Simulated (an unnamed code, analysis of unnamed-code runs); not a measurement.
# N_O in Al2O3 (R-3c), charge +1

How does the lattice of Al2O3 (R-3c) respond to N_O at charge +1, and which states lie at the filling edge? The model is a cell of 80 host atoms with 1 O taken out and 1 N put in.

Calculated with the unnamed code; plane-wave PAW DFT, PBE; relaxation and single points of a defect supercell at fixed charge in a uniform background.

**1. Set-up**

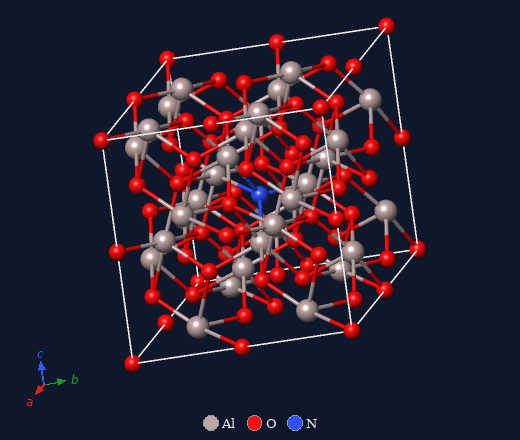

The cell as given, slightly off an axis (aluminium light grey, oxygen red, nitrogen blue). Bonds to atoms that aren't drawn are left out. Some periodic images of atoms are drawn too.

The cell holds 80 atoms: 32 Al, 47 O and 1 N. Its edges and angles: a = 10.361 Å, b = 10.361 Å, c = 10.361 Å, α = 55.3°, β = 55.3°, γ = 55.3°. It derives from Al2O3 (space group R-3c). Nearest the centre at fractional (0.625, 0.278, 0.472): N49 at 0.00 Å, Al2 at 1.87 Å, Al41 at 1.87 Å, Al53 at 1.99 Å, Al54 at 1.99 Å, O16 at 2.55 Å, O80 at 2.55 Å, O18 at 2.65 Å. The cell carries charge +1.

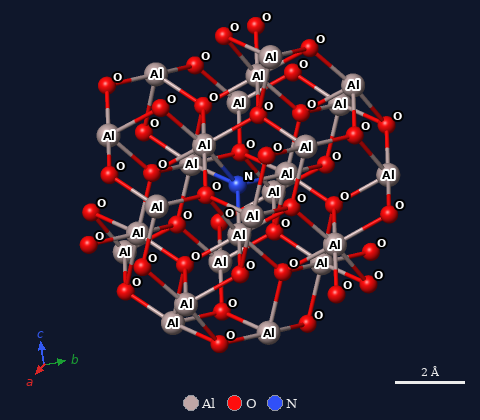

The atoms within 5 Å of the centre.

Known beforehand: the electronic dielectric constant, (3.29, 3.29, 3.26), and the static one, (9.66, 9.66, 11.75), from a response run on this crystal (DFPT, PBEsol) at that run's own cell.

The cell's shortest repeat is 9.6 Å.

The total moment is held at 2 μB.

**2. Relaxation, PBE**

Random displacements of about 0.05 Å break the site symmetry at the start, so that the relaxation can reach a distorted minimum if there is one. Forces are taken at the zone centre alone. The cell holds 1 electron fewer than the neutral one, with a uniform background that keeps it neutral on the whole. The moment is locked at 2 μB to get this spin state; other moments, where tried, are runs of their own.

Input file qp1_M2.relax_smeared/input.yaml:

```yaml
crystal:
  lattice:
    - [4.80788353, 2.77583285, 8.7484142]
    - [-4.80788353, 2.77583285, 8.7484142]
    - [0.0, -5.5516657, 8.7484142]
  atoms:
    - { symbol: Al, position: [0.32394385, 0.32394385, 0.32394385] }
    - { symbol: Al, position: [0.42605615, 0.42605615, 0.42605615] }
    - { symbol: Al, position: [0.07394385, 0.07394385, 0.07394385] }
    - { symbol: Al, position: [0.17605615, 0.17605615, 0.17605615] }
    - { symbol: O, position: [0.22192543, 0.02807457, 0.375] }
    - { symbol: O, position: [0.47192543, 0.125, 0.27807457] }
    - { symbol: O, position: [0.02807457, 0.375, 0.22192543] }
    - { symbol: O, position: [0.375, 0.22192543, 0.02807457] }
    - { symbol: O, position: [0.125, 0.27807457, 0.47192543] }
    - { symbol: O, position: [0.27807457, 0.47192543, 0.125] }
    - { symbol: Al, position: [0.32394385, 0.32394385, 0.82394385] }
    - { symbol: Al, position: [0.42605615, 0.42605615, 0.92605615] }
    - { symbol: Al, position: [0.07394385, 0.07394385, 0.57394385] }
    - { symbol: Al, position: [0.17605615, 0.17605615, 0.67605615] }
    - { symbol: O, position: [0.22192543, 0.02807457, 0.875] }
    - { symbol: O, position: [0.47192543, 0.125, 0.77807457] }
    - { symbol: O, position: [0.02807457, 0.375, 0.72192543] }
    - { symbol: O, position: [0.375, 0.22192543, 0.52807457] }
    - { symbol: O, position: [0.125, 0.27807457, 0.97192543] }
    - { symbol: O, position: [0.27807457, 0.47192543, 0.625] }
    - { symbol: Al, position: [0.32394385, 0.82394385, 0.32394385] }
    - { symbol: Al, position: [0.42605615, 0.92605615, 0.42605615] }
    - { symbol: Al, position: [0.07394385, 0.57394385, 0.07394385] }
    - { symbol: Al, position: [0.17605615, 0.67605615, 0.17605615] }
    - { symbol: O, position: [0.22192543, 0.52807457, 0.375] }
    - { symbol: O, position: [0.47192543, 0.625, 0.27807457] }
    - { symbol: O, position: [0.02807457, 0.875, 0.22192543] }
    - { symbol: O, position: [0.375, 0.72192543, 0.02807457] }
    - { symbol: O, position: [0.125, 0.77807457, 0.47192543] }
    - { symbol: O, position: [0.27807457, 0.97192543, 0.125] }
    - { symbol: Al, position: [0.32394385, 0.82394385, 0.82394385] }
    - { symbol: Al, position: [0.42605615, 0.92605615, 0.92605615] }
    - { symbol: Al, position: [0.07394385, 0.57394385, 0.57394385] }
    - { symbol: Al, position: [0.17605615, 0.67605615, 0.67605615] }
    - { symbol: O, position: [0.22192543, 0.52807457, 0.875] }
    - { symbol: O, position: [0.47192543, 0.625, 0.77807457] }
    - { symbol: O, position: [0.02807457, 0.875, 0.72192543] }
    - { symbol: O, position: [0.375, 0.72192543, 0.52807457] }
    - { symbol: O, position: [0.125, 0.77807457, 0.97192543] }
    - { symbol: O, position: [0.27807457, 0.97192543, 0.625] }
    - { symbol: Al, position: [0.82394385, 0.32394385, 0.32394385] }
    - { symbol: Al, position: [0.92605615, 0.42605615, 0.42605615] }
    - { symbol: Al, position: [0.57394385, 0.07394385, 0.07394385] }
    - { symbol: Al, position: [0.67605615, 0.17605615, 0.17605615] }
    - { symbol: O, position: [0.72192543, 0.02807457, 0.375] }
    - { symbol: O, position: [0.97192543, 0.125, 0.27807457] }
    - { symbol: O, position: [0.52807457, 0.375, 0.22192543] }
    - { symbol: O, position: [0.875, 0.22192543, 0.02807457] }
    - { symbol: "N", position: [0.625, 0.27807457, 0.47192543] }
    - { symbol: O, position: [0.77807457, 0.47192543, 0.125] }
    - { symbol: Al, position: [0.82394385, 0.32394385, 0.82394385] }
    - { symbol: Al, position: [0.92605615, 0.42605615, 0.92605615] }
    - { symbol: Al, position: [0.57394385, 0.07394385, 0.57394385] }
    - { symbol: Al, position: [0.67605615, 0.17605615, 0.67605615] }
    - { symbol: O, position: [0.72192543, 0.02807457, 0.875] }
    - { symbol: O, position: [0.97192543, 0.125, 0.77807457] }
    - { symbol: O, position: [0.52807457, 0.375, 0.72192543] }
    - { symbol: O, position: [0.875, 0.22192543, 0.52807457] }
    - { symbol: O, position: [0.625, 0.27807457, 0.97192543] }
    - { symbol: O, position: [0.77807457, 0.47192543, 0.625] }
    - { symbol: Al, position: [0.82394385, 0.82394385, 0.32394385] }
    - { symbol: Al, position: [0.92605615, 0.92605615, 0.42605615] }
    - { symbol: Al, position: [0.57394385, 0.57394385, 0.07394385] }
    - { symbol: Al, position: [0.67605615, 0.67605615, 0.17605615] }
    - { symbol: O, position: [0.72192543, 0.52807457, 0.375] }
    - { symbol: O, position: [0.97192543, 0.625, 0.27807457] }
    - { symbol: O, position: [0.52807457, 0.875, 0.22192543] }
    - { symbol: O, position: [0.875, 0.72192543, 0.02807457] }
    - { symbol: O, position: [0.625, 0.77807457, 0.47192543] }
    - { symbol: O, position: [0.77807457, 0.97192543, 0.125] }
    - { symbol: Al, position: [0.82394385, 0.82394385, 0.82394385] }
    - { symbol: Al, position: [0.92605615, 0.92605615, 0.92605615] }
    - { symbol: Al, position: [0.57394385, 0.57394385, 0.57394385] }
    - { symbol: Al, position: [0.67605615, 0.67605615, 0.67605615] }
    - { symbol: O, position: [0.72192543, 0.52807457, 0.875] }
    - { symbol: O, position: [0.97192543, 0.625, 0.77807457] }
    - { symbol: O, position: [0.52807457, 0.875, 0.72192543] }
    - { symbol: O, position: [0.875, 0.72192543, 0.52807457] }
    - { symbol: O, position: [0.625, 0.77807457, 0.97192543] }
    - { symbol: O, position: [0.77807457, 0.97192543, 0.625] }
  host:
    repeats: [2, 2, 2]
    atoms:
      - { symbol: Al, position: [0.64788771, 0.64788771, 0.64788771] }
      - { symbol: Al, position: [0.85211229, 0.85211229, 0.85211229] }
      # ... 8 more atoms of the perfect host
total_charge: 1
basis:
  ecutwfc: 420
  xc_grid: 2
hamiltonian:
  xc: pbe
  pseudopotentials: { kind: paw, paw: { folder: soft_1 } }
kpoints:
  mp_grid: { grid: [1, 1, 1] }
magnetization:
  spin_polarized: true
  initial_magnetization: 2
  spin_locking: { lock_magnetization: hard }
scf:
  occupations: { method: fermi_dirac, width: 0.01 }
  max_iter: 100
output:
  forces: true
  charged_corrections:
    epsilon: [3.29, 3.29, 3.26]
    static_epsilon: [9.66, 9.66, 11.75]
    defect_position: [0.625, 0.278075, 0.471925]
relax:
  f_tol: 0.01
  max_steps: 80
  random_displacement: { amplitude: 0.05, seed: 6538 }
checkpoint:
  write: "../qp1_M2.relax_smeared.run"
  compress: false
  write_wavefunctions: true
  write_every: 100000
```

On the command line:

```console
$ dft run input.yaml --threads 4 --pin off --max-ram 11304MiB --backend cpu --events-out ev --progress --plain --runs-dir out
```

Numbers of over 12 decimals in the logs are rounded to 6 here.

What it wrote:

```text
[... repeated set-up lines and file paths are left out, and long positions are rounded to six places ...]
Engine: dft, aarch64-unknown-linux-gnu
Pseudopotentials: kind: paw
Pseudopotential: Al, paw, valence charge 3, recommended cutoff 420 eV (normal), soft_1/Al.paw
Pseudopotential: O, paw, valence charge 6, recommended cutoff 420 eV (normal), soft_1/O.paw
Pseudopotential: N, paw, valence charge 5, recommended cutoff 420 eV (normal), soft_1/N.paw
Functional definition: PBE
  parameter kappa = 0.804
  parameter beta = 0.066725
  exchange = pbe_x(kappa = kappa, mu = beta*pi^2/3)
  correlation = pbe_c(beta = beta)
Crystal: 80 atoms, lattice volume = 700.532 Å³
Basis set: ecut = 420 eV, 13721 PW (Γ), exchange–correlation on 144×144×144 points (8 copies of the dense FFT grid, shifted against one another)
Bands: 272, of which v1, the nominal top of the filled ones, is band 191 counted from 1 (190 counted from 0)
Symmetry: 1 space group operations
k-points: 1
Non-local potential: Al, projectors of the file, l = 0: 2, l = 1: 2, l = 2: 1
Non-local potential: O, projectors of the file, l = 0: 2, l = 1: 2, l = 2: 1
Non-local potential: N, projectors of the file, l = 0: 2, l = 1: 2, l = 2: 1
PAW form: soft (Blöchl's): semilocal exchange-correlation on the pseudo side does not see the compensation charge
PAW one-centre angular grid: Al, 110 points (default); XC on 64 Gauss nodes
PAW one-centre angular grid: O, 110 points (default); XC on 64 Gauss nodes
PAW one-centre angular grid: N, 110 points (default); XC on 64 Gauss nodes
Initial density: superposition of atomic densities (chi_scale 0.1, normalization cell, long waves kept (reshape's long-wave potential 0.27 eV rms))
Starting moments: Σ|m| = 2 μB on 80 of 80 sites
Initial wavefunctions: pseudopotential atomic-orbital guess
Functional: x = pbe(κ = 0.804, μ = 0.219515), c = pbe(β = 0.066725)
SCF iter   1: F=—  HF=-44409.492590 eV  |F-HF|=—  |Δ(HF+E_count)|=         —  Δρ=6.79e-2 (↑6.79e-2 ↓6.66e-2)  dr2=1.31e2  dr2_m=3.33e-1  M=2.000 μB ∫|m|=2.013 μB  β_m=0.30  ethr=3.10e-3  ⟨swp⟩=6.0  Hψ=2310  notcnv=0  defer=78
preconditioner: auto → Resta (q_TF=auto, 2.466 Å⁻¹)  ε∞=3.4  [insulator: Δε(μ)=0.084 eV  Ē_g=17.880 eV  σ=0.010 eV  W_gap=0.97  n_scr=174 (ndim 8)  ℏωp=27.4 eV  f_vac=0.000  D(μ)=2.96/eV (n_scr^D=8)  ε∞_Penn≈3.4]
spin=Collinear: Resta preconditioning applied to the charge; magnetization (m = ρ↑ − ρ↓) channel mixes plain (no charge-response kernel on spin).
SCF iter   2: F=—  HF=-44382.470919 eV  |F-HF|=—  |Δ(HF+E_count)|=    2.70e1  Δρ=3.34e-2 (↑3.19e-2 ↓3.34e-2)  dr2=2.83e1  dr2_m=5.16e-1  M=2.000 μB ∫|m|=2.064 μB  β_m=0.40  ethr=3.10e-3  ⟨swp⟩=2.0  Hψ=994  notcnv=0  defer=152
SCF iter   3: F=—  HF=-44376.580456 eV  |F-HF|=—  |Δ(HF+E_count)|=    5.89e0  Δρ=2.13e-2 (↑1.59e-2 ↓2.13e-2)  dr2=9.92e0  dr2_m=1.82e-1  M=2.000 μB ∫|m|=2.087 μB  β_m=0.40  ethr=3.10e-3  ⟨swp⟩=6.0  Hψ=790  notcnv=0  defer=152
SCF iter   4: F=—  HF=-44376.224159 eV  |F-HF|=—  |Δ(HF+E_count)|=   3.56e-1  Δρ=1.68e-2 (↑1.01e-2 ↓1.68e-2)  dr2=3.45e0  dr2_m=3.44e-1  M=2.000 μB ∫|m|=2.136 μB  β_m=0.52  ethr=2.60e-3  ⟨swp⟩=3.0  Hψ=643  notcnv=0  defer=150
SCF iter   5: F=—  HF=-44376.239512 eV  |F-HF|=—  |Δ(HF+E_count)|=   1.54e-2  Δρ=1.09e-2 (↑5.91e-3 ↓1.09e-2)  dr2=1.56e0  dr2_m=9.11e-2  M=2.000 μB ∫|m|=2.125 μB  β_m=0.42  ethr=9.04e-4  ⟨swp⟩=3.0  Hψ=704  notcnv=0  defer=150
SCF iter   6: F=—  HF=-44376.071742 eV  |F-HF|=—  |Δ(HF+E_count)|=   1.68e-1  Δρ=4.20e-3 (↑1.77e-3 ↓4.20e-3)  dr2=1.96e-1  dr2_m=2.61e-2  M=2.000 μB ∫|m|=2.129 μB  β_m=0.47  ethr=4.09e-4  ⟨swp⟩=2.0  Hψ=635  notcnv=0  defer=152
SCF iter   7: F=—  HF=-44376.066065 eV  |F-HF|=—  |Δ(HF+E_count)|=   5.68e-3  Δρ=2.33e-3 (↑7.73e-4 ↓2.33e-3)  dr2=4.43e-2  dr2_m=9.93e-3  M=2.000 μB ∫|m|=2.130 μB  β_m=0.62  ethr=5.14e-5  ⟨swp⟩=3.5  Hψ=697  notcnv=0  defer=152
SCF iter   8: F=—  HF=-44376.069506 eV  |F-HF|=—  |Δ(HF+E_count)|=   3.44e-3  Δρ=1.03e-3 (↑4.43e-4 ↓1.03e-3)  dr2=8.35e-3  dr2_m=1.88e-3  M=2.000 μB ∫|m|=2.131 μB  β_m=0.71  ethr=1.16e-5  ⟨swp⟩=3.0  Hψ=698  notcnv=0  defer=152
SCF iter   9: F=—  HF=-44376.071271 eV  |F-HF|=—  |Δ(HF+E_count)|=   1.76e-3  Δρ=5.58e-4 (↑2.36e-4 ↓5.58e-4)  dr2=3.30e-3  dr2_m=3.78e-4  M=2.000 μB ∫|m|=2.133 μB  β_m=0.63  ethr=2.19e-6  ⟨swp⟩=3.0  Hψ=891  notcnv=0  defer=152
SCF iter  10: F=—  HF=-44376.071030 eV  |F-HF|=—  |Δ(HF+E_count)|=   2.41e-4  Δρ=2.15e-4 (↑9.35e-5 ↓2.15e-4)  dr2=5.64e-4  dr2_m=7.25e-5  M=2.000 μB ∫|m|=2.134 μB  β_m=0.66  ethr=8.64e-7  ⟨swp⟩=2.0  Hψ=738  notcnv=0  defer=152
SCF iter  11: F=—  HF=-44376.071528 eV  |F-HF|=—  |Δ(HF+E_count)|=   4.99e-4  Δρ=5.94e-5 (↑3.48e-5 ↓5.94e-5)  dr2=3.95e-5  dr2_m=3.96e-6  M=2.000 μB ∫|m|=2.133 μB  β_m=0.64  ethr=1.48e-7  ⟨swp⟩=2.0  Hψ=832  notcnv=0  defer=152
SCF iter  12: F=—  HF=-44376.071526 eV  |F-HF|=—  |Δ(HF+E_count)|=   1.96e-6  Δρ=2.95e-5 (↑1.56e-5 ↓2.95e-5)  dr2=1.15e-5  dr2_m=1.09e-6  M=2.000 μB ∫|m|=2.133 μB  β_m=0.67  ethr=1.03e-8  ⟨swp⟩=2.5  Hψ=731  notcnv=0  defer=152
SCF iter  13: F=—  HF=-44376.071527 eV  |F-HF|=—  |Δ(HF+E_count)|=   7.24e-7  Δρ=1.97e-5 (↑7.39e-6 ↓1.97e-5)  dr2=4.97e-6  dr2_m=5.07e-7  M=2.000 μB ∫|m|=2.133 μB  β_m=0.63  ethr=3.01e-9  ⟨swp⟩=2.0  Hψ=682  notcnv=0  defer=152
[...]
relax step   1: F+E_penalty+E_count = -44376.07152656 eV  Δ(F+E_penalty+E_count) = +0.000e0 eV  max|allowed force component| = 1.898e0 eV/Å  Δτ_max = 0.0000 Å  (14 SCF iters, dr2 threshold 2.50e-6 eV, accepted)
[...]
relax step   2: F+E_penalty+E_count = -44377.44788400 eV  Δ(F+E_penalty+E_count) = -1.376e0 eV  max|allowed force component| = 1.443e0 eV/Å  Δτ_max = 0.0576 Å  (6 SCF iters, dr2 threshold 1.00e-4 eV, accepted)
relax step   3: F+E_penalty+E_count = -44378.23201141 eV  Δ(F+E_penalty+E_count) = -7.841e-1 eV  max|allowed force component| = 3.156e-1 eV/Å  Δτ_max = 0.1214 Å  (6 SCF iters, dr2 threshold 1.00e-4 eV, accepted)
relax step   4: F+E_penalty+E_count = -44378.27393300 eV  Δ(F+E_penalty+E_count) = -4.192e-2 eV  max|allowed force component| = 1.746e-1 eV/Å  Δτ_max = 0.0276 Å  (6 SCF iters, dr2 threshold 6.23e-6 eV, accepted)
relax step   5: F+E_penalty+E_count = -44378.28301878 eV  Δ(F+E_penalty+E_count) = -9.086e-3 eV  max|allowed force component| = 3.795e-2 eV/Å  Δτ_max = 0.0091 Å  (6 SCF iters, dr2 threshold 1.91e-6 eV, accepted)
relax step   6: F+E_penalty+E_count = -44378.28359999 eV  Δ(F+E_penalty+E_count) = -5.812e-4 eV  max|allowed force component| = 1.390e-2 eV/Å  Δτ_max = 0.0044 Å  (7 SCF iters, accepted)
[...]
relax step   7: F+E_penalty+E_count = -44378.28362220 eV  Δ(F+E_penalty+E_count) = -2.222e-5 eV  max|allowed force component| = 1.735e-3 eV/Å  Δτ_max = 0.0020 Å  (6 SCF iters, accepted)
NSCF: frozen V_eff on 1 k-points
the band table was solved once a step of the walk had ended and its energy, with any forces and stress, was formed, with the checks that follow a solve (2609 applications of the Hamiltonian). They found nothing against the state; [...]
SCF converged after 6 iterations
Stability checked in part: among states of this total moment the steps that led to this state did not find it unstable. No probe was made; neither looks for a lower state of another moment (fixed_total_moment; see scf.lower_state_search)
Magnetization: 2.0000 μB (192.0000 up, 190.0000 down)
Absolute magnetization: 2.1152 μB (∫|ρ↑−ρ↓|, with the PAW one-centre terms)
Spin contamination: 0.0052 ħ² per cell (⟨S²⟩ above its minimum at these occupations)
Per-site moments (μB) at R_I (Å): [(-6.327507392748189e-5, 0.765668), (-0.00124213, 0.765370), (-4.5313004029790354e-5, 0.771850), [... 77 left out ...]
Free energy (F): -44378.283622 eV
Harris-Foulkes:  -44378.283622 eV  (|F-HF|=3.06e-10)
Internal energy: -44378.283622 eV  (E = F + TS)
E sigma→0 (E₀):  -44378.283622 eV
Fermi energy:    7.769580 (↑ 10.306779, ↓ 7.769574) eV
--- Per-component energies (eV) ---
  E_band       = 410.344324
  E_kinetic    = 9033.166084
  E_local      = -15778.372004  (includes V_loc(G=0)·N_el)
  E_nonlocal   = 2784.075232
  E_hartree    = 5986.582279
  E_xc         = -4703.102692
  E_vxc        = -5402.972121  (∫ρ·V_xc dr)
  E_paw        = -22820.269144  (= ΣΔE_a)
  E_vpaw       = -2198.755977  (= ΣTr[D̂ρ^β])
  E_aug_tail   = 0.037977  (compensation charges beyond the density's cutoff)
  E_ewald      = -18880.401354
  E_smearing   = -0.000000  (= −TS)
  E_closure    = -0.000000  (closes the sum)
  E_deformation_potential = 18.155088  (in the stress; not in F)
  Σ components = -44378.283622   (vs F -44378.283622, Δ=0.00e0)
--- Forces (eV/Å), atoms counted from 1 ---
  atom   1  Al    -0.00000096     0.00090538    -0.00032563
  atom   2  Al    -0.00058944     0.00109556    -0.00036473
  [... 13 atoms left out ...]
  atom  16  O     -0.00077486    -0.00044894    -0.00024196
  [... 1 atom left out ...]
  atom  18  O     -0.00017096     0.00023659    -0.00059294
  [... 22 atoms left out ...]
  atom  41  Al     0.00022722     0.00104074     0.00031445
  [... 7 atoms left out ...]
  atom  49  N     -0.00074427    -0.00171806     0.00023258
  [... 3 atoms left out ...]
  atom  53  Al     0.00027985     0.00146901     0.00000255
  atom  54  Al     0.00041894    -0.00092825     0.00015104
  [... 3 atoms left out ...]
  atom  58  O     -0.00015785     0.00007471     0.00033884
  [... 6 atoms left out ...]
  atom  65  O      0.00140235    -0.00051838     0.00096976
  [... 14 atoms left out ...]
  atom  80  O      0.00094446    -0.00034866     0.00027220
  max |Σ_I F_I| component: 2.67e-5 eV/Å
--- Charged-cell corrections in eV (Makov–Payne, q = +1.000 e, ε = [9.660, 9.660, 11.750]) ---
  F (periodic)     = -44378.283622  (uncorrected; the corrections below are reported, never added to it)
  E_corr1          = +0.227064  (monopole, q²α_M/2ε̄L, of the cell on which ε is isotropic)
  F Makov-Payne    = -44378.056558  (F + E_corr1; no measured alignment; for a localised charge, not one spread in a band: unchecked)
  no potential alignment in this run, which stands beside a crystal: run the host's input off dft write-host-input, and read the two finished runs by dft place-levels (neither reads a slab, a wire or a sheet, whose cell leaves a vacuum)
--- Band table (eV) ---
  k-point 0 ↑: bands = ["-11.6490", "-10.7426", "-10.6979", "-10.6509", [... 264 left out ...] "20.1513", "20.2222", "20.2479", "20.3449"]
  k-point 0 ↓: bands = ["-11.6275", "-10.7240", "-10.6736", "-10.6247", [... 264 left out ...] "20.1787", "20.2297", "20.2820", "20.3516"]
--- Relaxed structure (7 steps of the walk, 7 accepted, 0 SCFs on fresh bases) ---
  F+E_penalty+E_count = -44378.28362220 eV   max|allowed force component| = 1.735e-3 eV/Å
  atoms:
    - { symbol: Al, position: [0.322092, 0.321519, 0.324295] }
    - { symbol: Al, position: [0.411005, 0.433073, 0.425702] }
    [... 13 atoms left out ...]
    - { symbol: O, position: [0.474520, 0.127281, 0.772556] }
    [... 1 atom left out ...]
    - { symbol: O, position: [0.372073, 0.221478, 0.529169] }
    [... 22 atoms left out ...]
    - { symbol: Al, position: [0.838395, 0.324811, 0.317407] }
    [... 7 atoms left out ...]
    - { symbol: N, position: [0.624730, 0.295407, 0.455033] }
    [... 3 atoms left out ...]
    - { symbol: Al, position: [0.566220, 0.067707, 0.580044] }
    - { symbol: Al, position: [0.683168, 0.170473, 0.682788] }
    [... 3 atoms left out ...]
    - { symbol: O, position: [0.877319, 0.221338, 0.529019] }
    [... 6 atoms left out ...]
    - { symbol: O, position: [0.723009, 0.528031, 0.375096] }
    [... 14 atoms left out ...]
    - { symbol: O, position: [0.774877, 0.977955, 0.623211] }
```

The job ended after 76 s (4 threads of Arm Neoverse V1, shared host; peak memory 1.5 GiB).

(Part 1 of 2 ends here.)

[Logs are printed without paths, hosts, clocks, repeated set-up lines and the standing remarks that a program may print on its own settings, such as how far it seeks lower states.]

[Hosts, paths, dates, database ids (printed as entryN), source tags and the programs' standing remarks are cut or masked in the printed files.]

[A defect's name tells the site on which it was built; relaxed atoms can leave that site.]

[For some hosts the program warned that the k-mesh of the response run may be too coarse for force constants and the static dielectric constant; such warnings are not shown here.]
